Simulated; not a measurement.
# TiTe2 (P-3m1): electron–phonon coupling and resistivity, part 2 of 5

Question: is the lattice of TiTe2 (P-3m1) stable, and if so, what are its coupling constant and resistivity?

DFT PBE, scalar-relativistic, plane waves, PAW; PAW set soft_1.

So far. Step 2 (Relaxing cell and atoms): The largest force is now 4.6e-5 eV/Å and the largest stress component 0.0072 GPa. The relaxed cell has a = 3.768, c = 6.884 Å (conventional setting).

**3. Relaxing tightly for phonons**

No force is left; the cell is relaxed once more with another smearing and tight thresholds.

input.yaml

```yaml
crystal:
  lattice:
    - [3.7682845595, 0.0, 0.0]
    - [-1.8841422797, 3.2634301572, 0.0]
    - [0.0, 0.0, 6.8844253339]
  atoms:
    - { symbol: Ti, position: [0.0, 0.0, 0.0] }
    - { symbol: Te, position: [0.6666666667, 0.3333333333, 0.2515007917] }
    - { symbol: Te, position: [0.3333333333, 0.6666666667, 0.7484992083] }
kpoints:
  mp_grid: { grid: [9, 9, 4] }
hamiltonian:
  xc: pbe
  pseudopotentials: { kind: paw, paw: { folder: soft_1 } }
scf:
  occupations: { method: methfessel_paxton, width: 0.2 }
output:
  forces: true
  stress: true
  eigenvalues: true
  write_density: true
  write_potential: true
  elf: true
  volumetric_format: npy
relax:
  adjacent_minimum: "off"
  f_tol: 0.001
  max_steps: 60
  cell: { stress_tol: 0.01 }
```

Started as:

```console
> dft run input.yaml --threads 4 --pin off --max-ram 12288MiB --backend cpu --events-out ev --progress --plain --runs-dir out
```

Numbers of over 12 decimals in the logs are rounded to 6 here.

The log of the run:

```text
[the first part of the log is left out]
  E_vxc        = -348.547343  (∫ρ·V_xc dr)
  E_paw        = -10385.585994  (= ΣΔE_a)
  E_vpaw       = -967.260832  (= ΣTr[D̂ρ^β])
  E_aug_tail   = 0.000106  (compensation charges beyond the density's cutoff)
  E_ewald      = -4205.642672
  E_smearing   = -0.001638  (= −TS)
  E_closure    = -0.000000  (closes the sum)
  Σ components = -16461.881531   (vs F -16461.881531, Δ=0.00e0)
--- Forces (eV/Å), atoms counted from 1 ---
  atom   1  Ti     0.00000000    -0.00000000     0.00000000
  atom   2  Te     0.00000000    -0.00000000    -0.00092927
  atom   3  Te    -0.00000000    -0.00000000     0.00092927
  max |Σ_I F_I| component: 9.25e-18 eV/Å
--- Stress (GPa, compression-positive) ---
        0.000847      -0.000000      -0.000000
       -0.000000       0.000847       0.000000
       -0.000000       0.000000      -0.004575
  P = ⅓ Tr σ = -0.0010 GPa (-0.010 kbar)
--- Band table (eV; the first three rows and the last of 43) ---
[...]
--- Relaxed structure (7 steps of the walk, 7 accepted, 1 SCFs on fresh bases) ---
[...]
cell:  # Å, volume = 83.8125 Å³
    - [3.780102, -2.8958103968781758e-11, -2.7344350762734708e-18]
    - [-1.890051, 3.273665, 2.734435076273473e-18]
    - [-4.995645582418957e-18, 2.884237321836582e-18, 6.772842]
  atoms:
    - { symbol: Ti, position: [0, 0, 0] }
    - { symbol: Te, position: [0.666667, 0.333333, 0.254197] }
    - { symbol: Te, position: [0.333333, 0.666667, 0.745803] }
```

Run time: 13 s. Hardware: 4 threads of Arm Neoverse V1, shared host; peak memory 0.45 GiB.

The steps of the relaxation:

```csv
step,energy less that of the first step (eV),largest force component (eV/Å),pressure (GPa),volume (Å³)
1,0.0000,0.0099,0.00,84.66
2,0.0000,0.0200,0.02,84.85
3,-0.0001,0.0051,0.00,84.69
4,-0.0003,0.0075,-0.03,84.40
5,-0.0005,0.0260,-0.05,83.46
6,-0.0006,0.0005,0.00,83.76
7,-0.0006,0.0009,0.00,83.81
8,-0.0005,0.0009,0.00,83.81
```

The log counts 1 steps on a newly chosen plane-wave basis, not all of them marked here; energy and pressure can jump at such steps.

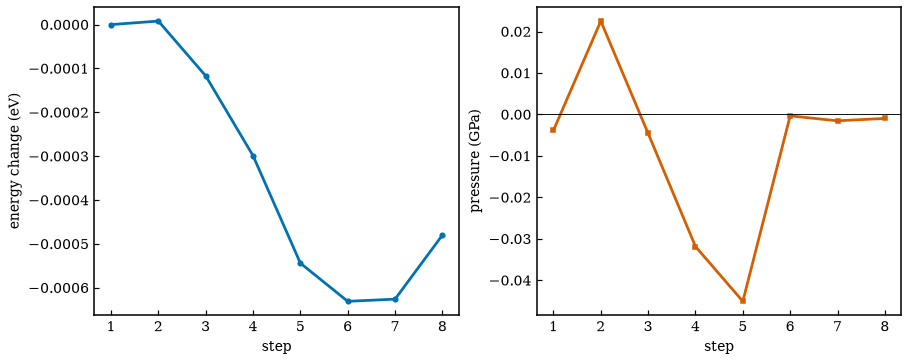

Energy and pressure along the relaxation.

```csv
"conventional cell, symmetrised",before,after,change
a (Å),3.768,3.780,+0.3 %
b (Å),3.768,3.780,+0.3 %
c (Å),6.884,6.773,-1.6 %
volume (Å³/atom),28.22,27.94,-1.0 %
```

The atoms that moved most (Å, as changes of fractional coordinates times the final cell):

```csv
atom,dx,dy,dz,length
Te3,0.000,0.000,-0.018,0.018
Te2,0.000,0.000,0.018,0.018
```

The relaxed structure:

```xyz
3
Lattice="3.7801 0.0000 0.0000 -1.8901 3.2737 0.0000 0.0000 0.0000 6.7728" Properties=species:S:1:pos:R:3 pbc="T T T"
Ti    0.0000    0.0000    0.0000
Te    1.8901    1.0912    1.7216
Te    0.0000    2.1824    5.0512
```

This step gave:

- pressure: -9.60e-4 GPa
- volume per atom: 27.94 Å³/atom

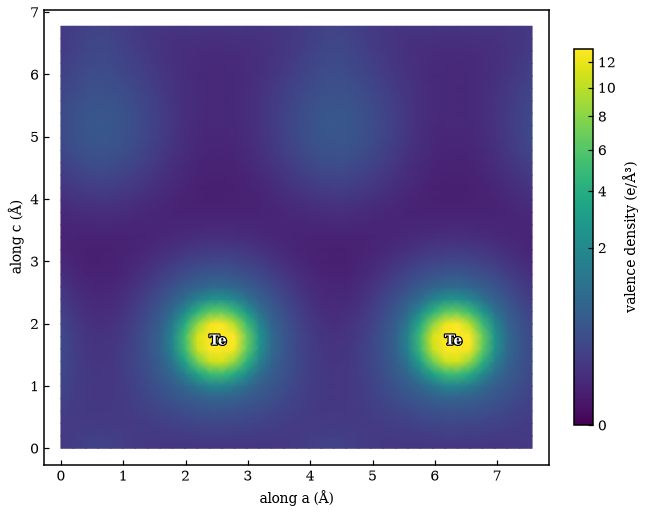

Valence density in the ac plane at fractional y = 0.333, with atoms of Te within 0.2 Å of it. It is the smooth field of the valence electrons, not physical close to the nuclei. The colour scale is stretched toward low values.

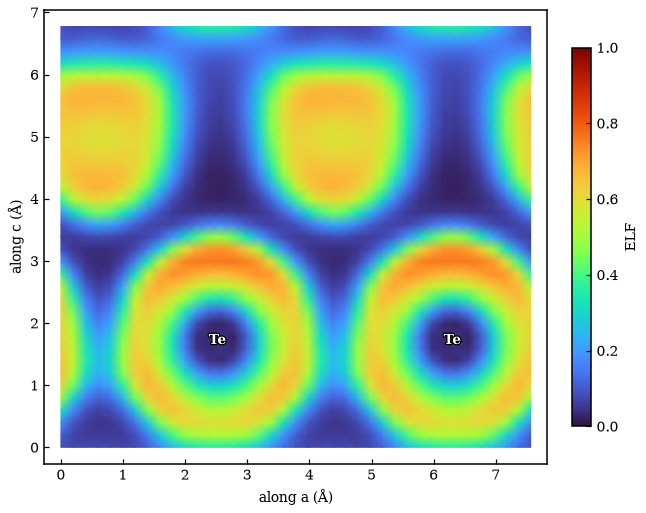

ELF in the ac plane at fractional y = 0.333, with atoms of Te within 0.2 Å of it. It is the smooth field of the valence electrons, not physical close to the nuclei.

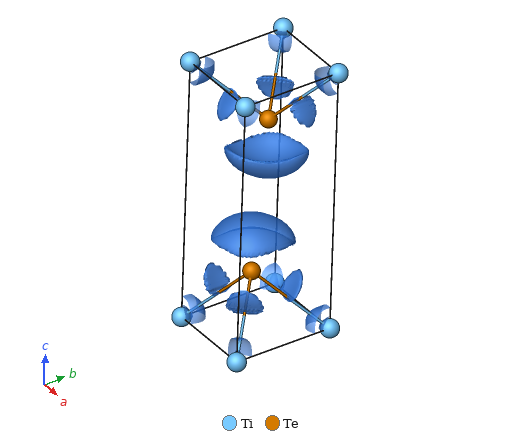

Surface of ELF = 0.68. Bonds to atoms that aren't drawn are left out.

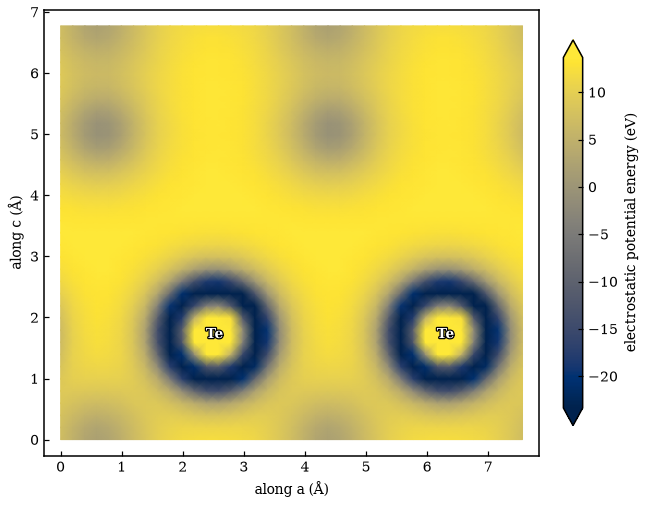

Electrostatic potential energy in the ac plane at fractional y = 0.333, with atoms of Te within 0.2 Å of it. With pseudopotentials it is smooth inside the atoms' cores, unlike the true potential.

The largest force is now 9.3e-4 eV/Å and the largest stress component 0.0046 GPa, small enough for phonons.

**4. Phonons: q 2×2×1, k 6×6×3**

Couplings are defined for a stable lattice alone, so phonons come first.

input.yaml

```yaml
crystal:
  lattice:
    - [3.7801021787, 0.0, 0.0]
    - [-1.8900510893, 3.2736645157, 0.0]
    - [0.0, 0.0, 6.7728417163]
  atoms:
    - { symbol: Ti, position: [0.0, 0.0, 0.0] }
    - { symbol: Te, position: [0.6666666667, 0.3333333333, 0.2541967521] }
    - { symbol: Te, position: [0.3333333333, 0.6666666667, 0.7458032479] }
kpoints:
  mp_grid: { grid: [6, 6, 3] }
hamiltonian:
  xc: pbe
  pseudopotentials: { kind: paw, paw: { folder: soft_1 } }
scf:
  occupations: { method: methfessel_paxton, width: 0.2 }
output:
  eigenvalues: true
phonons:
  method: dfpt
  qmesh: [2, 2, 1]
  temperatures: { t_max: 1000, t_step: 50 }
  qpath:
    path:
      - [[0.0, 0.0, 0.0], [0.5, 0.0, 0.0], [0.33333333, 0.33333333, 0.0], [0.0, 0.0, 0.0], [0.0, 0.0, 0.5], [0.5, 0.0, 0.5], [0.33333333, 0.33333333, 0.5], [0.0, 0.0, 0.5]]
      - [[0.5, 0.0, 0.5], [0.5, 0.0, 0.0]]
      - [[0.33333333, 0.33333333, 0.5], [0.33333333, 0.33333333, 0.0]]
    npoints: 10
```

The log of the run:

```text
[...]
Crystal: 3 atoms, lattice volume = 83.812 Å³
Basis set: ecut = 420 eV, 1619 PW (Γ), exchange–correlation on 54×54×96 points (8 copies of the dense FFT grid, shifted against one another)
Bands: 27, of which v1, the nominal top of the filled ones, is band 22 counted from 1 (21 counted from 0)
Symmetry: 12 space group operations
k-points: 17 of 108
[...]
SCF iter   1: F=—  HF=-16464.831375 eV  |F-HF|=—  |Δ(HF+E_count)|=         —  Δρ=1.35e-1  dr2=4.44e1  ethr=3.10e-3  ⟨swp⟩=5.8  Hψ=1935  notcnv=0
[...]
SCF iter  12: F=-16461.866593 eV  HF=-16461.866593 eV  |F-HF|=1.09e-11  |Δ(HF+E_count)|=    0.00e0  S|Δr|=    0.00e0  Δρ=4.18e-8  dr2=2.04e-12  ethr=1.00e-12  ⟨swp⟩=6.0  Hψ=1892  notcnv=0
SCF 1 converged in 12 iterations: F = -16461.866593 eV  dr2 = 2.04e-12
[...]
phonons: the bands overlap, so this run is a metal and interpolates without the dipole-dipole term. If the crystal is really an insulator or semiconductor, its LO-TO splitting is missing
NSCF: frozen V_eff on 17 k-points
[...]
DFPT response loops at q = (0, 0, 0) (fractional): preconditioner auto → Kerker (q_TF=auto, 2.450 Å⁻¹) (partly filled bands, converged f_vac=0.023); β = 1.00, the filter's whole step (`scf.mixing.beta` (0.50) is not read by the response loops under this deck's `scf.mixing.preconditioner`; to damp them name `kerker` or `kerker_dos`, under which they read `scf.mixing.beta`, and type it under 1.00, their step now; both keys bind the ground state too); Broyden in place of MSR1
[...]
SCF converged after 12 iterations
Stability not checked: this state was not tested for a lower state beside it, because cold or Methfessel-Paxton smearing, or corrected tetrahedra, fill the levels in a way that the test cannot read (fill_not_monotonic; see scf.lower_state_search)
Free energy (F): -16461.866593 eV
[...]
Internal energy: -16461.863067 eV  (E = F + TS)
E sigma→0 (E₀):  -16461.865712 eV
Entropy (-TS):   -0.003527 eV (-1.176 meV/atom)
Fermi energy:    9.541144 eV
[...]
--- Band table (eV; the first three rows and the last of 17) ---
  k-point 0: bands = [... 18 lower, 7.9901, 9.7467, 9.9144, 9.9896, 9.9896, 10.6582, 10.6582, 12.7166, ... 1 higher]
  k-point 1: bands = [... 18 lower, 8.0223, 8.0223, 9.9849, 9.9849, 10.4573, 10.5035, 10.5035, 12.9311, ... 1 higher]
  k-point 2: bands = [... 18 lower, 8.0198, 8.3751, 9.3489, 9.5608, 9.8486, 10.6286, 10.9115, 12.1863, ... 1 higher]
  k-point 16: bands = [... 18 lower, 5.7774, 6.7369, 7.7057, 7.7057, 10.5789, 10.6789, 10.6789, 12.2094, ... 1 higher]
--- Phonons (Γ-DFPT): 4 representative perturbations + reference (Σ response iterations 14) ---
  ASR residual: 4.076e-5 → 0.000e0 eV/Å²; symmetrization residual: 1.022e-5 eV/Å²
  ASR residual per site (eV/Å²): 4.08e-5 3.27e-5 3.27e-5
  Γ frequencies (cm⁻¹): 0.00 0.00 0.00 94.20 94.20 134.88 170.06 170.06 263.46
--- Phonons (arbitrary-q DFPT): 2 irreducible q on the 2×2×1 mesh ---
  q = [0.0000, 0.0000, 0.0000] (star 1, of the zone-centre solve; hermiticity 1.99e-6, symmetrization 8.45e-11): -0.00 -0.00 0.00 94.20 94.20 134.88 170.06 170.06 263.46
  q = [0.0000, -0.5000, 0.0000] (star 3, 6 solved perturbations on 34 of 108 k-point pairs; hermiticity 2.87e-6, symmetrization 1.78e-10): 81.93 84.53 89.34 95.08 100.92 115.96 133.20 192.12 244.75
  sum rule: each row above includes the acoustic sum rule's correction from the zone centre's row sums; it moved no ω² by more than (0.48 cm⁻¹)²
  mesh force constants: q→R imaginary residual 2.40e-17; ASR residual 4.076e-5 → 0.000e0 eV/Å²; symmetrization residual 7.105e-15 eV/Å²
  interpolated dispersion: 93 rows × 9 modes
  density of states and harmonic sums: on the 20×20×9 q-mesh, interpolated from the force constants of a 2×2×1 supercell (no non-analytic term)
  largest difference from the sums on the solved wave vectors: F 1.62e-1 eV, S 2.26e-4 and C_V 6.46e-5 eV/K
  zero-point energy: 0.069840 eV/cell   skipped modes (ω ≤ 0): 3   left out of the sums: 9.26e-5 of the cell's modes: C_V's classical limit lies that fraction below 3 k_B per atom; for a crystal, a wire or a layer, F and S can be off by more, and a phonons.interpolated_qmesh denser along its periods is the remedy for the sampling
```

The job ended after 24 s (4 threads; peak memory 0.6 GiB).

This step gave:

```
zero point energy                                                              : 0.06984 eV/cell
share of imaginary modes in the plain interpolation between solved wavevectors : 0
highest frequency, solved or plainly interpolated                              : 265.8 cm⁻¹
Debye temperature (second moment)                                              : 253 K
```

Solved on the 2×2×1 mesh alone; all other wavevectors are interpolated, and an axis with one point has no dispersion of its own. Phonon branches along the path, in cm⁻¹:

```csv
point,branch 1,branch 2,branch 3,branch 4,branch 5,branch 6,branch 7,branch 8,branch 9
Γ,0,0,0,94,94,135,170,170,264
M,82,84,89,95,101,116,133,192,245
K,84,84,89,113,113,113,190,190,194
Γ,0,0,0,94,94,135,170,170,264
A,59,59,68,68,77,105,172,172,266
L,82,83,89,101,106,114,125,194,245
H,80,80,87,115,116,116,189,189,194
A,59,59,68,68,77,105,172,172,266
jump to L,82,83,89,101,106,114,125,194,245
M,82,84,89,95,101,116,133,192,245
jump to H,80,80,87,115,116,116,189,189,194
K,84,84,89,113,113,113,190,190,194
```

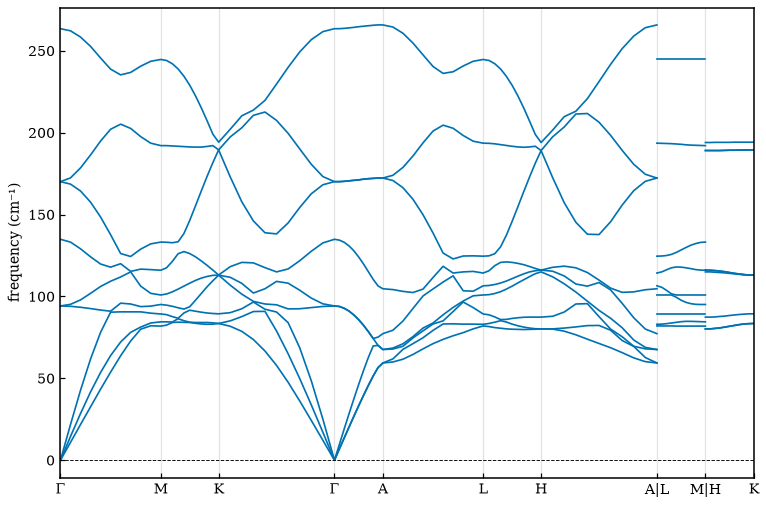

Phonon branches along the path.

Lowest modes at the softest wavevector of the mesh. The modes at q = (0.000, 0.500, 0.000) (shares of kinetic energy by element, %):

```csv
mode,frequency (cm⁻¹),Ti %,Te %
1,81.9,0,100
2,84.5,12,88
3,89.3,100,0
4,95.1,22,78
5,100.9,0,100
6,116.0,0,100
```

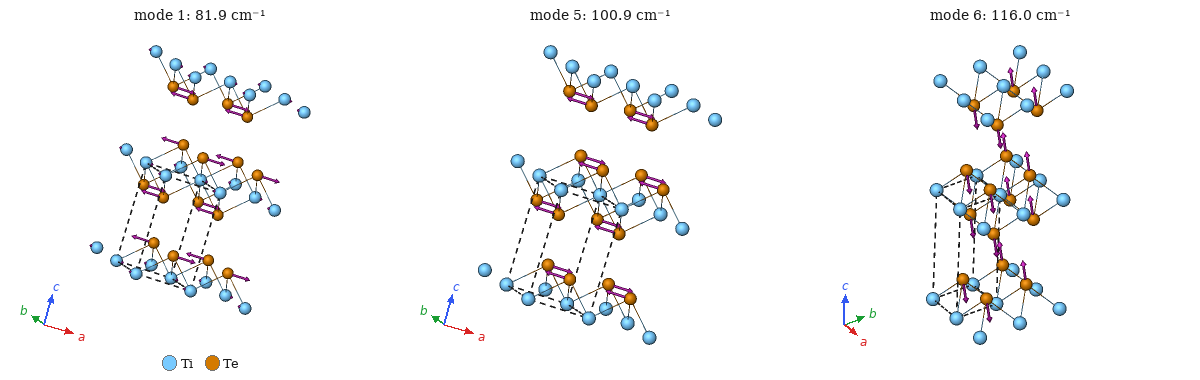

Displacement patterns of modes 1, 5 and 6 at q = (0.000, 0.500, 0.000); arrows are exaggerated. Bonds to atoms that aren't drawn are left out. 2×2×2 cells are drawn. Some periodic images of atoms are drawn too.

Among the solved wavevectors the lowest mode, translations apart, is 81.9 cm⁻¹, so these are real on this k mesh.

(Continued in part 3 of 5.)

[Logs are printed without paths, hosts, clocks, repeated set-up lines and the standing remarks that a program may print on its own settings, such as how far it seeks lower states.]

[Hosts, paths, dates, database ids (printed as entryN), source tags and the programs' standing remarks are cut or masked in the printed files.]
